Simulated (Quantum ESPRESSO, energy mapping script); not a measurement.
# Mn3Si: energy mapping under PBE, QE, PseudoDojo

How strongly do the moments of Mn3Si couple under PBE, QE, PseudoDojo? The plan is to run several orders and fit a Heisenberg model.

Main program and level: Quantum ESPRESSO 7.5; PBE; plane waves, collinear spin, no spin–orbit coupling.

### Step 1. The structure

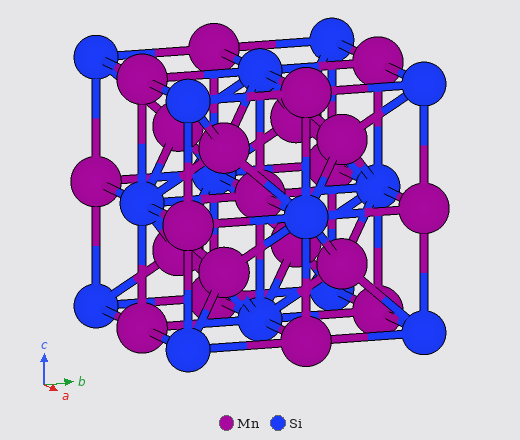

The cell as given, slightly off an axis (manganese purple, silicon blue). This picture shows the conventional cell, with its axes. Some periodic images of atoms are drawn too.

A plain semilocal functional is the cheapest rung. It tends to spread open shells too far. These runs use Quantum ESPRESSO.

### Step 2. Parallel start in cell A (4 atoms)

The parallel order is the zero of energy for this cell and mesh.

The potential files are PseudoDojo's for PBE; pw.x takes the functional from them.

pw.in reads:

```
&control
  calculation = 'scf'
  prefix = 'pw'
  outdir = './tmp/'
  pseudo_dir = './pseudo/'
  verbosity = 'low'
/
&system
  ibrav = 0
  nat = 4
  ntyp = 2
  ecutwfc = 84.0001
  ecutrho = 336
  nbnd = 45
  occupations = 'smearing'
  smearing = 'fd'
  degauss = 0.00734986
  nspin = 2
  starting_magnetization(1) = 0.2333
/
&electrons
  conv_thr = 1.0e-08
  electron_maxstep = 120
  mixing_beta = 0.3
  mixing_mode = 'plain'
/
ATOMIC_SPECIES
  Mn 54.9380 Mn.upf
  Si 28.0850 Si.upf
CELL_PARAMETERS angstrom
  0.00000000 2.86100000 2.86100000
  2.86100000 0.00000000 2.86100000
  2.86100000 2.86100000 0.00000000
ATOMIC_POSITIONS crystal
  Mn 0.50000000 0.50000000 0.50000000
  Mn 0.25000000 0.25000000 0.25000000
  Mn 0.75000000 0.75000000 0.75000000
  Si 0.00000000 0.00000000 0.00000000
K_POINTS automatic
  11 11 11 0 0 0
```

Command:

```bash
$ OMP_NUM_THREADS=1 mpirun -n 4 pw.x -nk 4 -in pw.in > pw.out
```

Log:

```text
Program PWSCF v.7.5 starts
[...]
Message from routine set_cutoff:
     ecutrho < 4*ecutwfc, are you sure?
[...]
unit-cell volume          =     316.0677 (a.u.)^3
     number of atoms/cell      =            4
[...]
number of electrons       =        49.00
     number of Kohn-Sham states=           45
     kinetic-energy cutoff     =      84.0001  Ry
     charge density cutoff     =     336.0000  Ry
     scf convergence threshold =      1.0E-08
[...]
Exchange-correlation= PBE
[...]
atomic species   magnetization
[...]
48 Sym. Ops., with inversion, found
[...]
number of k points=    56  Fermi-Dirac smearing, width (Ry)=  0.0073
[...]
iteration #  1     ecut=    84.00 Ry     beta= 0.30
[...]
total energy              =    -661.90257088 Ry
     estimated scf accuracy    <       0.25975006 Ry
     total magnetization       =     7.46 Bohr mag/cell
     absolute magnetization    =     7.68 Bohr mag/cell
     iteration #  2     ecut=    84.00 Ry     beta= 0.30
[...]
total energy              =    -661.82436412 Ry
     estimated scf accuracy    <       2.65395776 Ry
     total magnetization       =     5.30 Bohr mag/cell
     absolute magnetization    =     5.69 Bohr mag/cell
     iteration #  3     ecut=    84.00 Ry     beta= 0.30
[...]
total energy              =    -661.98158487 Ry
     estimated scf accuracy    <       0.08290569 Ry
     total magnetization       =     7.03 Bohr mag/cell
     absolute magnetization    =     7.29 Bohr mag/cell
[...]
total energy              =    -662.00056376 Ry
     estimated scf accuracy    <       0.04744827 Ry
     total magnetization       =     6.01 Bohr mag/cell
     absolute magnetization    =     6.39 Bohr mag/cell
[...]
total energy              =    -662.00692096 Ry
     estimated scf accuracy    <       0.01512500 Ry
     total magnetization       =     5.62 Bohr mag/cell
     absolute magnetization    =     6.02 Bohr mag/cell
[...]
total energy              =    -662.01383949 Ry
     estimated scf accuracy    <       0.00779770 Ry
     total magnetization       =     5.13 Bohr mag/cell
     absolute magnetization    =     5.54 Bohr mag/cell
     iteration #  7     ecut=    84.00 Ry     beta= 0.30
[...]
total energy              =    -662.00663644 Ry
     estimated scf accuracy    <       0.02490780 Ry
     total magnetization       =     4.13 Bohr mag/cell
     absolute magnetization    =     4.53 Bohr mag/cell
     iteration #  8     ecut=    84.00 Ry     beta= 0.30
```

Elapsed: 60 s, on 4 MPI ranks of Arm Neoverse V2, shared host; peak memory 0.64 GiB.

The run was stopped unfinished when the time set aside for it ran out, so what it printed is not taken as a result.

### Step 3. Parallel start in cell B (8 atoms)

A new cell needs its own zero of energy.

pw.in reads:

```
&control
  calculation = 'scf'
  prefix = 'pw'
  outdir = './tmp/'
  pseudo_dir = './pseudo/'
  verbosity = 'low'
/
&system
  ibrav = 0
  nat = 8
  ntyp = 2
  ecutwfc = 84.0001
  ecutrho = 336
  nbnd = 85
  occupations = 'smearing'
  smearing = 'fd'
  degauss = 0.00734986
  nspin = 2
  starting_magnetization(1) = 0.2333
/
&electrons
  conv_thr = 2.0e-08
  electron_maxstep = 120
  mixing_beta = 0.3
  mixing_mode = 'plain'
/
ATOMIC_SPECIES
  Mn 54.9380 Mn.upf
  Si 28.0850 Si.upf
CELL_PARAMETERS angstrom
  0.00000000 -2.86100000 -2.86100000
  -2.86100000 0.00000000 -2.86100000
  2.86100000 2.86100000 -5.72200000
ATOMIC_POSITIONS crystal
  Mn 0.75000000 0.75000000 0.75000000
  Mn 0.25000000 0.25000000 0.25000000
  Mn 0.12500000 0.12500000 0.62500000
  Mn 0.62500000 0.62500000 0.12500000
  Mn 0.37500000 0.37500000 0.87500000
  Mn 0.87500000 0.87500000 0.37500000
  Si 0.50000000 0.50000000 0.50000000
  Si 0.00000000 0.00000000 0.00000000
K_POINTS automatic
  11 11 11 0 0 0
```

Log:

```text
Program PWSCF v.7.5 starts
[...]
Message from routine set_cutoff:
     ecutrho < 4*ecutwfc, are you sure?
[...]
unit-cell volume          =     632.1355 (a.u.)^3
     number of atoms/cell      =            8
[...]
number of electrons       =        98.00
     number of Kohn-Sham states=           85
     kinetic-energy cutoff     =      84.0001  Ry
     charge density cutoff     =     336.0000  Ry
     scf convergence threshold =      2.0E-08
[...]
Exchange-correlation= PBE
[...]
atomic species   magnetization
[...]
12 Sym. Ops., with inversion, found
[...]
number of k points=   146  Fermi-Dirac smearing, width (Ry)=  0.0073
[...]
iteration #  1     ecut=    84.00 Ry     beta= 0.30
```

The job ended after 36 s (4 MPI ranks; peak memory 3.6 GiB).

The run was stopped unfinished when the time set aside for it ran out, so what it printed is not taken as a result.

### Step 4. Mapping onto a Heisenberg model

Each energy difference is a sum of couplings weighted by the pairs that the order reverses. A few near shells are fitted to the differences by least squares. Energies are those extrapolated to zero occupation width, not the free energies F.

No pair of orders in one cell converged with its signs kept, so no coupling can be fitted.

### Step 5. Results

| Property | Result |
| --- | --- |
| couplings | not obtained |

The runs did not converge or finish, so there are no energies to compare.

[Logs and program files are shortened in this print: banners, set-up blocks, solver, clock and traceback lines can be left out without a mark of their own.]

[Logs are printed without paths, hosts, clocks, repeated set-up lines and the standing remarks that a program may print on its own settings, such as how far it seeks lower states.]

[Hosts, paths, dates, database ids (printed as entryN), source tags and the programs' standing remarks are cut or masked in the printed files.]

[Where a cell is said to come from a database of computed structures, the database is the Materials Project.]
